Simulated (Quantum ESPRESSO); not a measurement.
# Bands by layer and vacuum level of monolayer H-MoSe2, strain -4 %, part 2 of 3

Wanted: the bands by layer, the work function or ionisation potential, and valence spectra of monolayer H-MoSe2, strain -4 %.

Quantum ESPRESSO 7.5; DFT, PBEsol, plane waves, ultrasoft GBRV pseudopotentials, scalar-relativistic.

So far, gap on the k-mesh (eV): step 2 (relaxing the atoms) 1.45.

### 3. Self-consistent run

The self-consistent run comes first.

scf.in reads:

```
&control
  calculation = 'scf'
  prefix = 'pes'
  outdir = './tmp'
  pseudo_dir = './pp'
  tprnfor = .true.
/
&system
  ibrav = 0
  nat = 3
  ntyp = 2
  ecutwfc = 40.0
  ecutrho = 200.0
  occupations = 'smearing'
  nbnd = 21
  smearing = 'fd'
  degauss = 0.00147
/
&electrons
  conv_thr = 1.8e-08
  mixing_beta = 0.3
  electron_maxstep = 120
  mixing_mode = 'local-TF'
/
ATOMIC_SPECIES
Se 78.9710 se_pbesol_v1.uspp.F.UPF
Mo 95.9500 mo_pbesol_v1.uspp.F.UPF
CELL_PARAMETERS angstrom
 3.160321960 0.000000000 0.000000000
 -1.580160980 2.736917830 0.000000000
 0.000000000 0.000000000 18.225535660
ATOMIC_POSITIONS crystal
Se 0.000000000 0.000000000 0.593158730
Mo 0.333333330 0.666666670 0.499940990
Se 0.000000000 0.000000000 0.406722940
K_POINTS automatic
12 12 1 0 0 0
```

Started as:

```
$ OMP_NUM_THREADS=1 mpirun -n 4 pw.x -nk 4 -in scf.in > scf.out
```

The log of the run:

```text
[banner, memory and clock lines left out]
Program PWSCF v.7.5 starts

          URL

     Message from routine setup:
     using ibrav=0 with symmetry is DISCOURAGED, use correct ibrav instead

     G-vector sticks info

     bravais-lattice index     =            0
     lattice parameter (alat)  =       5.9721  a.u.
     unit-cell volume          =    1063.8245 (a.u.)^3
     number of atoms/cell      =            3
     number of atomic types    =            2
     number of electrons       =        26.00
     number of Kohn-Sham states=           21
     kinetic-energy cutoff     =      40.0000  Ry
     charge density cutoff     =     200.0000  Ry
     scf convergence threshold =      1.8E-08
     mixing beta               =       0.3000
     number of iterations used =            8  local-TF  mixing
     Exchange-correlation= SLA  PW   PSX  PSC
                           (   1   4  10   8   0   0   0)

     celldm(1)=   5.972143  celldm(2)=   0.000000  celldm(3)=   0.000000
     celldm(4)=   0.000000  celldm(5)=   0.000000  celldm(6)=   0.000000

     crystal axes: (cart. coord. in units of alat)
               a(1) = (   1.000000   0.000000   0.000000 )
               a(2) = (  -0.500000   0.866025   0.000000 )
               a(3) = (   0.000000   0.000000   5.766987 )

     reciprocal axes: (cart. coord. in units 2 pi/alat)
               b(1) = (  1.000000  0.577351 -0.000000 )
               b(2) = (  0.000000  1.154701  0.000000 )
               b(3) = (  0.000000 -0.000000  0.173401 )

     PseudoPot. # 1 for Se read from file:
     ./pp/se_pbesol_v1.uspp.F.UPF
     Pseudo is Ultrasoft + core correction, Zval =  6.0
     Generated by new atomic code, or converted to UPF format
     Using radial grid of  877 points,  6 beta functions with:
                l(1) =   0
                l(2) =   0
                l(3) =   1
                l(4) =   1
                l(5) =   2
                l(6) =   2
     Q(r) pseudized with  8 coefficients,  rinner =    1.300   1.300   1.300
                                                       1.300   1.300

     PseudoPot. # 2 for Mo read from file:
     ./pp/mo_pbesol_v1.uspp.F.UPF
     Pseudo is Ultrasoft + core correction, Zval = 14.0
     Generated by new atomic code, or converted to UPF format
     Using radial grid of  889 points,  6 beta functions with:
                l(1) =   0
                l(2) =   0
                l(3) =   1
                l(4) =   1
                l(5) =   2
                l(6) =   2
     Q(r) pseudized with  6 coefficients,  rinner =    1.000   1.000   1.000
                                                       1.000   1.000

     atomic species   valence    mass     pseudopotential
     Se                6.00    78.97100     Se( 1.00)
     Mo               14.00    95.95000     Mo( 1.00)

      6 Sym. Ops. (no inversion) found

   Cartesian axes

     site n.     atom                  positions (alat units)
         1        Se     tau(   1) = (   0.0000000   0.0000000   3.4207387  )
         2        Mo     tau(   2) = (  -0.0000000   0.5773500   2.8831532  )
         3        Se     tau(   3) = (   0.0000000   0.0000000   2.3455659  )

     number of k points=    19  Fermi-Dirac smearing, width (Ry)=  0.0015
                       cart. coord. in units 2pi/alat
        k(    1) = (   0.0000000   0.0000000   0.0000000), wk =   0.0138889
        k(    2) = (   0.0000000   0.0962251   0.0000000), wk =   0.0833333
        k(    3) = (   0.0000000   0.1924502   0.0000000), wk =   0.0833333
        k(    4) = (   0.0000000   0.2886753   0.0000000), wk =   0.0833333
        k(    5) = (   0.0000000   0.3849004   0.0000000), wk =   0.0833333
        k(    6) = (   0.0000000   0.4811254   0.0000000), wk =   0.0833333
        k(    7) = (   0.0000000  -0.5773505   0.0000000), wk =   0.0416667
        k(    8) = (   0.0833333   0.1443376   0.0000000), wk =   0.0833333
        k(    9) = (   0.0833333   0.2405627   0.0000000), wk =   0.1666667
        k(   10) = (   0.0833333   0.3367878   0.0000000), wk =   0.1666667
        k(   11) = (   0.0833333   0.4330129   0.0000000), wk =   0.1666667
        k(   12) = (   0.0833333   0.5292380   0.0000000), wk =   0.1666667
        k(   13) = (   0.1666667   0.2886753   0.0000000), wk =   0.0833333
        k(   14) = (   0.1666667   0.3849004   0.0000000), wk =   0.1666667
        k(   15) = (   0.1666667   0.4811254   0.0000000), wk =   0.1666667
        k(   16) = (   0.1666667   0.5773505   0.0000000), wk =   0.0833333
        k(   17) = (   0.2500000   0.4330129   0.0000000), wk =   0.0833333
        k(   18) = (   0.2500000   0.5292380   0.0000000), wk =   0.1666667
        k(   19) = (   0.3333333   0.5773505   0.0000000), wk =   0.0277778

     Dense  grid:    50993 G-vectors     FFT dimensions: (  27,  27, 160)

     Smooth grid:    36175 G-vectors     FFT dimensions: (  25,  25, 144)

     Initial potential from superposition of free atoms

     starting charge      25.9989, renormalised to      26.0000

     negative rho (up, down):  2.257E-03 0.000E+00
     Starting wfcs are   21 randomized atomic wfcs

     per-process dynamical memory:    45.1 Mb

     Self-consistent Calculation

     iteration #  1     ecut=    40.00 Ry     beta= 0.30
     Davidson diagonalization with overlap
     ethr =  1.00E-02,  avg # of iterations =  6.6

     negative rho (up, down):  1.117E-03 0.000E+00

     total energy              =    -226.12383128 Ry
     estimated scf accuracy    <       0.34850585 Ry

     iteration #  2     ecut=    40.00 Ry     beta= 0.30
     Davidson diagonalization with overlap
     ethr =  1.34E-03,  avg # of iterations =  1.1

     negative rho (up, down):  2.277E-04 0.000E+00

     total energy              =    -226.09292835 Ry
     estimated scf accuracy    <       0.18160495 Ry

     iteration #  3     ecut=    40.00 Ry     beta= 0.30
     Davidson diagonalization with overlap
     ethr =  6.98E-04,  avg # of iterations =  1.8

     negative rho (up, down):  7.264E-05 0.000E+00

     total energy              =    -226.09667533 Ry
     estimated scf accuracy    <       0.02842059 Ry

     iteration #  4     ecut=    40.00 Ry     beta= 0.30
     Davidson diagonalization with overlap
     ethr =  1.09E-04,  avg # of iterations =  4.7

     negative rho (up, down):  1.352E-04 0.000E+00

     total energy              =    -226.09587568 Ry
     estimated scf accuracy    <       0.00815667 Ry

     iteration #  5     ecut=    40.00 Ry     beta= 0.30
     Davidson diagonalization with overlap
     ethr =  3.14E-05,  avg # of iterations =  5.2

     negative rho (up, down):  9.474E-05 0.000E+00

     total energy              =    -226.09593854 Ry
     estimated scf accuracy    <       0.00431113 Ry

     iteration #  6     ecut=    40.00 Ry     beta= 0.30
     Davidson diagonalization with overlap
     ethr =  1.66E-05,  avg # of iterations =  5.9

     negative rho (up, down):  7.315E-05 0.000E+00

     total energy              =    -226.09571639 Ry
     estimated scf accuracy    <       0.00211209 Ry

     iteration #  7     ecut=    40.00 Ry     beta= 0.30
     Davidson diagonalization with overlap
     ethr =  8.12E-06,  avg # of iterations =  3.7

     negative rho (up, down):  2.842E-03 0.000E+00

     total energy              =    -226.09553362 Ry
     estimated scf accuracy    <       0.00160403 Ry

     iteration #  8     ecut=    40.00 Ry     beta= 0.30
     Davidson diagonalization with overlap
     ethr =  6.17E-06,  avg # of iterations =  5.2

     negative rho (up, down):  2.700E-03 0.000E+00

     total energy              =    -226.09580087 Ry
     estimated scf accuracy    <       0.00031096 Ry

     iteration #  9     ecut=    40.00 Ry     beta= 0.30
     Davidson diagonalization with overlap
     ethr =  1.20E-06,  avg # of iterations =  4.8

     negative rho (up, down):  3.373E-03 0.000E+00

     total energy              =    -226.09589865 Ry
     estimated scf accuracy    <       0.00017133 Ry

     iteration # 10     ecut=    40.00 Ry     beta= 0.30
     Davidson diagonalization with overlap
     ethr =  6.59E-07,  avg # of iterations =  4.3

     negative rho (up, down):  2.778E-03 0.000E+00

     total energy              =    -226.09593095 Ry
     estimated scf accuracy    <       0.00003513 Ry

     iteration # 11     ecut=    40.00 Ry     beta= 0.30
     Davidson diagonalization with overlap
     ethr =  1.35E-07,  avg # of iterations =  4.2

     negative rho (up, down):  2.383E-03 0.000E+00

     total energy              =    -226.09593905 Ry
     estimated scf accuracy    <       0.00000931 Ry

     iteration # 12     ecut=    40.00 Ry     beta= 0.30
     Davidson diagonalization with overlap
     ethr =  3.58E-08,  avg # of iterations =  3.4

     negative rho (up, down):  2.381E-03 0.000E+00

     total energy              =    -226.09594255 Ry
     estimated scf accuracy    <       0.00000006 Ry

     iteration # 13     ecut=    40.00 Ry     beta= 0.30
     Davidson diagonalization with overlap
     ethr =  2.36E-10,  avg # of iterations =  4.9

     negative rho (up, down):  2.380E-03 0.000E+00

     total energy              =    -226.09594277 Ry
     estimated scf accuracy    <       0.00000003 Ry

     iteration # 14     ecut=    40.00 Ry     beta= 0.30
     Davidson diagonalization with overlap
     ethr =  1.26E-10,  avg # of iterations =  2.0

     negative rho (up, down):  2.373E-03 0.000E+00

     End of self-consistent calculation

          k = 0.0000 0.0000 0.0000 (  4485 PWs)   bands (ev):

   -59.9594 -34.2400 -33.8900 -33.8900 -14.0694 -13.0571  -5.1913  -1.6940
    -1.2898  -1.2898  -0.1905  -0.1905  -0.0992   3.9827   3.9828   4.1910
     4.1910   4.9447   5.3773   5.9955   7.4265

          k = 0.0000 0.0962 0.0000 (  4483 PWs)   bands (ev):

   -59.9566 -34.2342 -33.9176 -33.8963 -13.9551 -12.9904  -5.0525  -1.8927
    -1.5701  -1.1734  -0.3732  -0.1765  -0.0883   3.6240   3.6370   4.0141
     4.1315   5.1160   5.5267   6.2035   7.7144

          k = 0.0000 0.1925 0.0000 (  4517 PWs)   bands (ev):

   -59.9490 -34.2183 -33.9924 -33.9133 -13.6258 -12.7981  -4.6832  -2.3697
    -2.2618  -0.8492  -0.8034  -0.3930  -0.1414   2.7580   3.2704   3.6101
     4.4482   5.5311   5.9541   6.6208   8.1117

          k = 0.0000 0.2887 0.0000 (  4538 PWs)   bands (ev):

   -59.9386 -34.1965 -34.0932 -33.9364 -13.1246 -12.5074  -4.3054  -3.0421
    -3.0336  -1.2864  -0.8987  -0.3992  -0.3991   2.3778   3.2128   3.4325
     4.7330   6.1845   6.6223   7.1906   8.6336

          k = 0.0000 0.3849 0.0000 (  4516 PWs)   bands (ev):

   -59.9281 -34.1924 -34.1747 -33.9594 -12.5362 -12.1734  -4.5805  -3.8046
    -3.3378  -1.6936  -1.3219  -0.5683   0.0305   2.5679   3.0021   3.8679
     4.9036   7.0316   7.4130   7.8687   8.2342

          k = 0.0000 0.4811 0.0000 (  4538 PWs)   bands (ev):

   -59.9204 -34.2641 -34.1586 -33.9762 -12.0163 -11.8907  -5.2482  -4.4416
    -3.3693  -1.9585  -1.5398  -0.3557   0.2935   2.9973   3.0136   4.2264
     4.9777   6.9874   7.8658   7.8917   8.7890

          k = 0.0000-0.5774 0.0000 (  4536 PWs)   bands (ev):

   -59.9176 -34.2901 -34.1527 -33.9823 -11.7967 -11.7764  -5.5472  -4.6891
    -3.4058  -2.0499  -1.6028  -0.1752   0.3701   3.0663   3.2616   4.3457
     4.9964   6.3883   8.0453   8.3115   8.8588

          k = 0.0833 0.1443 0.0000 (  4528 PWs)   bands (ev):

   -59.9514 -34.2233 -33.9674 -33.9093 -13.7332 -12.8607  -4.7957  -2.1977
    -2.0434  -0.9675  -0.8447  -0.1287  -0.1051   2.9843   3.2663   3.6725
     4.3731   5.3996   5.8179   6.5039   7.9856

          k = 0.0833 0.2406 0.0000 (  4530 PWs)   bands (ev):

[...]
4.6585   5.9364   6.3742   7.0077   8.4838

          k = 0.0833 0.3368 0.0000 (  4531 PWs)   bands (ev):

[...]
4.8276   6.7074   7.1335   7.6759   8.8676

          k = 0.0833 0.4330 0.0000 (  4544 PWs)   bands (ev):

[...]
4.8296   7.5254   7.8087   7.9237   8.4887

          k = 0.0833 0.5292 0.0000 (  4559 PWs)   bands (ev):

[...]
4.6589   6.6251   8.5238   8.5380   9.1725

          k = 0.1667 0.2887 0.0000 (  4534 PWs)   bands (ev):

[...]
4.8218   6.5984   7.0366   7.6241   9.0354

          k = 0.1667 0.3849 0.0000 (  4541 PWs)   bands (ev):

[...]
4.9115   7.4698   7.8564   8.3646   8.5007

          k = 0.1667 0.4811 0.0000 (  4566 PWs)   bands (ev):

[...]
4.9839   7.2301   8.5923   8.6474   9.3411

          k = 0.1667 0.5774 0.0000 (  4576 PWs)   bands (ev):

   -59.9152 -34.2573 -34.1477 -34.0454 -11.6683 -11.6458  -5.1419  -4.7077
    -3.2529  -2.5258  -1.6905  -1.5506   0.4564   2.8928   3.6777   3.6862
     5.0162   6.6731   9.0867   9.3491   9.7446

          k = 0.2500 0.4330 0.0000 (  4566 PWs)   bands (ev):

   -59.9176 -34.2162 -34.1528 -34.0591 -11.8529 -11.7728  -4.6542  -4.3491
    -2.9300  -2.8317  -2.3598  -1.2001   0.2690   2.5920   3.2804   3.6171
     5.1663   7.7535   8.4530   8.6623   9.0615

          k = 0.2500 0.5292 0.0000 (  4585 PWs)   bands (ev):

   -59.9138 -34.2209 -34.1448 -34.0993 -11.6028 -11.5584  -4.7352  -4.6899
    -3.2189  -2.7012  -2.5911  -1.5888   0.5180   2.7340   3.1776   3.8751
     5.4274   7.1510   8.4424   9.2986   9.8877

          k = 0.3333 0.5774 0.0000 (  4590 PWs)   bands (ev):

   -59.9124 -34.1894 -34.1475 -34.1419 -11.5359 -11.4523  -4.8519  -4.3028
    -3.6954  -2.7737  -2.6604  -1.7531   0.6675   2.6263   3.0034   4.0664
     5.6479   7.4726   7.6149   9.6573  10.8156

     the Fermi energy is     1.5626 ev

!    total energy              =    -226.09594278 Ry
     estimated scf accuracy    <          9.3E-09 Ry
     smearing contrib. (-TS)   =      -0.00000000 Ry
     internal energy E=F+TS    =    -226.09594278 Ry

     The total energy is F=E-TS. E is the sum of the following terms:
     one-electron contribution =    -943.17958751 Ry
     hartree contribution      =     473.76673933 Ry
     xc contribution           =     -78.25740632 Ry
     ewald contribution        =     321.57431172 Ry

     convergence has been achieved in  14 iterations

     negative rho (up, down):  2.373E-03 0.000E+00

     Forces acting on atoms (cartesian axes, Ry/au):

     atom    1 type  1   force =    -0.00000000   -0.00000000    0.00298582
     atom    2 type  2   force =     0.00000000    0.00000000    0.00000057
     atom    3 type  1   force =     0.00000000    0.00000000   -0.00298639

     Total force =     0.004223     Total SCF correction =     0.000181

     XML data file, charge density, pseudopotentials, collected wavefunctions

                                        0.00s GPU  (     371 calls)
```

The job ended after 16 s (4 MPI ranks of Intel Xeon Platinum 8375C at 2.90GHz (Ice Lake), shared host).

Numbers from this step:

```yaml
free_energy: -3076.1920 eV
fermi_energy: 1.563 eV
```

### 4. Planar potential and vacuum level

pp.x writes the bare plus Hartree potential and average.x takes its planar mean, whose flat part in the vacuum is the vacuum level.

pp.in reads:

```
&inputpp
  prefix = 'pes'
  outdir = './tmp'
  filplot = 'v.dat'
  plot_num = 11
/
```

average.in reads:

```
1
v.dat
1.0
400
3
3.779
```

Started as:

```
$ OMP_NUM_THREADS=1 pp.x -in pp.in > pp.out
$ OMP_NUM_THREADS=1 average.x < average.in > average.out
```

The log of the run:

```text
[banner, memory and clock lines left out]
Program POST-PROC v.7.5 starts

          URL

     ./tmp/pes.save/

     IMPORTANT: XC functional enforced from input :
     Exchange-correlation= PBESOL
                           (   1   4  10   8   0   0   0)
     Any further DFT definition will be discarded
     Please, verify this is what you really want

     G-vector sticks info

     negative rho (up, down):  2.373E-03 0.000E+00

     Calling punch_plot, plot_num =  11
     Writing data to file  v.dat
     Message from routine chdens:
     namelist plot not found or invalid, exiting
```

It took 2.8 s on 1 MPI rank.

This step gave:

```
ionisation potential, upper face                                    : 5.232 eV
upper vacuum level less the lowest empty level (Kohn–Sham affinity) : 3.780 eV
ionisation potential, lower face                                    : 5.232 eV
```

From the valence-band maximum. The planar mean, electrostatic potential by z:

| z (Å) | planar mean, electrostatic potential (eV) |
| --- | --- |
| 0 | 5.23 |
| 2 | 5.23 |
| 4 | 5.23 |
| 6 | 4.39 |
| 8 | -7.35 |
| 10 | -5.12 |
| 12 | 3.58 |
| 14 | 5.23 |
| 16 | 5.23 |
| 18 | 5.23 |

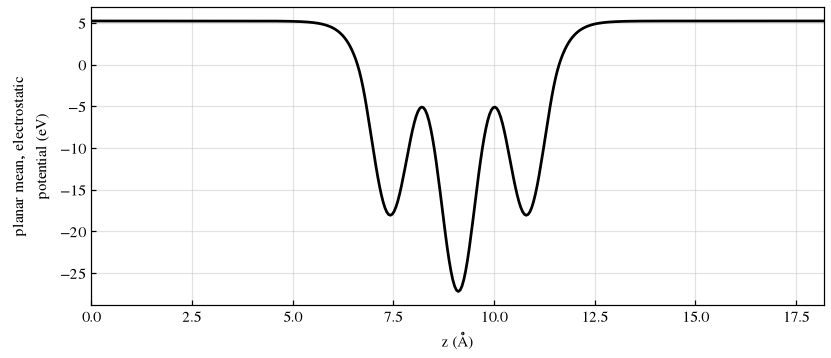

Planar mean, electrostatic potential, plotted against z.

(Continued in part 3 of 3.)

[Logs are printed without paths, hosts, clocks, repeated set-up lines and the standing remarks that a program may print on its own settings, such as how far it seeks lower states.]

[Hosts, paths, dates, database ids (printed as entryN), source tags and the programs' standing remarks are cut or masked in the printed files.]

[Maps of the electrostatic potential energy from the unnamed code leave out the sawtooth potential of an applied field or a dipole correction, so their vacuum need not be flat; work functions include it.]
